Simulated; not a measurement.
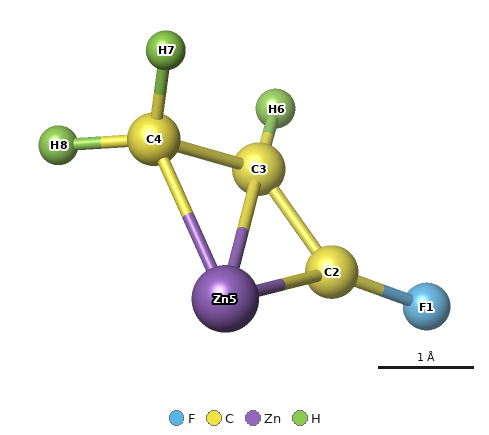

Figure 1. The structure (ball-and-stick view, seen at a tilt; atoms are numbered from 1 in the order of the input). Sticks mark near contacts. Bond lengths as drawn: C–C 1.35 to 1.50 Å, C–F 1.33 Å, C–H 1.09 Å and C–Zn 1.98 to 2.31 Å.

# Single-point calculation, with input and output: C$_{3}$H$_{3}$FZn

- system: C$_{3}$H$_{3}$FZn, multiplicity 3
- method: UHF/aug-cc-pVDZ

Some settings of this run were made unusual or wrong on purpose. The geometry comes from this level: PBE0-D4/def2-TZVP. Figures and captions count atoms from 1; the log counts them from 0 in places.

The program's output:
```
Functional definition: HF
  name "HF"
  cite "Fock, Z. Phys. 61, 126 (1930) doi:10.1007/BF01340294"
  parent pbe
  exchange = exact_x
  correlation = 0
1798 factors; integrals over basis functions are off by at most 5.5e-4 eV
mean field evaluation 1: about -54213.2973 eV, gradient 2.5e1 eV
mean field evaluation 2: about -54213.3327 eV, gradient 2.5e1 eV
mean field evaluation 4: about -54217.3418 eV, gradient 4.7e0 eV
mean field evaluation 8: about -54217.8129 eV, gradient 1.4e0 eV
mean field evaluation 16: about -54218.1198 eV, gradient 9.7e-2 eV
mean field evaluation 32: about -54206.1694 eV, gradient 2.0e1 eV
mean field evaluation 64: about -54216.9696 eV, gradient 5.2e0 eV
mean field evaluation 96: about -54216.4668 eV, gradient 1.3e1 eV
mean field evaluation 128: about -54217.3335 eV, gradient 1.0e-1 eV
mean field -54218.12015084 eV, -1992.4791651816 hartree, gradient 2.9e-5 eV, S^2 2.049079; 2 other end points of the search recorded, 0 dependent functions left out
the calculation of the forces begins
reference -54218.12015084 eV, -1992.4791651816 hartree; 31, 29 occupied and 147, 149 virtual orbitals, 1798 factors
Total energy: -54218.72997898 eV, -1992.5015759525 hartree
Atom 0 at     0.804532     1.885892     1.553744 Å, force    -0.033954    -0.427074    -0.019827 eV/Å
Atom 1 at     0.312601     1.217227     0.515485 Å, force    -0.507674    -1.040830    -1.021841 eV/Å
Atom 2 at     0.216505    -0.125344     0.480261 Å, force     0.863346     1.008041     1.845528 eV/Å
Atom 3 at    -0.357475    -0.775239    -0.748629 Å, force     0.831604    -3.949836     2.456570 eV/Å
Atom 4 at    -0.479092     1.178044    -1.298347 Å, force    -0.659617     3.982535    -2.066707 eV/Å
Atom 5 at     0.548722    -0.730291     1.327418 Å, force    -0.140144    -0.468471    -0.257255 eV/Å
Atom 6 at     0.342195    -1.403063    -1.299325 Å, force    -0.084406     0.442201    -0.508559 eV/Å
Atom 7 at    -1.295889    -1.304425    -0.586409 Å, force    -0.269154     0.453434    -0.427909 eV/Å
Dipole moment:    -0.113951    -0.773141    -0.154887 e Å
```

This output came from the following input.

The input:
```yaml
crystal:
  periodic: [false, false, false]
  atoms:
    - {symbol: F, position_ang: [0.804532, 1.885892, 1.553744]}
    - {symbol: C, position_ang: [0.312601, 1.217227, 0.515485]}
    - {symbol: C, position_ang: [0.216505, -0.125344, 0.480261]}
    - {symbol: C, position_ang: [-0.357475, -0.775239, -0.748629]}
    - {symbol: Zn, position_ang: [-0.479092, 1.178044, -1.298347]}
    - {symbol: H, position_ang: [0.548722, -0.730291, 1.327418]}
    - {symbol: H, position_ang: [0.342195, -1.403063, -1.299325]}
    - {symbol: H, position_ang: [-1.295889, -1.304425, -0.586409]}
basis:
  gaussian: {orbitals: aug-cc-pVDZ}
magnetization: {spin_polarized: true, initial_magnetization: 2}
hamiltonian: {xc: {name: HF}, dispersion: d4}
output: {forces: true}
```

Command:
```bash
dft run in.yaml --threads 4 --pin off --events-out ev --progress --plain --max-ram 10444MiB
```

What the run reported:

- outcome: converged
- total energy: −54218.7300 eV
- mean-field energy: −54218.1202 eV
- dispersion energy: −0.6098 eV
- ⟨S²⟩: 2.049
- SCF solution under orbital rotations: stable
- largest force (length of the vector): 4.725 eV/Å
- dipole moment: 3.83 D
- hardware: 4 threads of Intel Xeon, 15 GiB of memory available, shared host
- wall time: 13 s (CPU time 46 s)
- peak memory: 0.8 GiB

What went wrong:

A setting was made wrong on purpose: damping. The run converged all the same; its numbers are those of the faulty input and shouldn't be used.
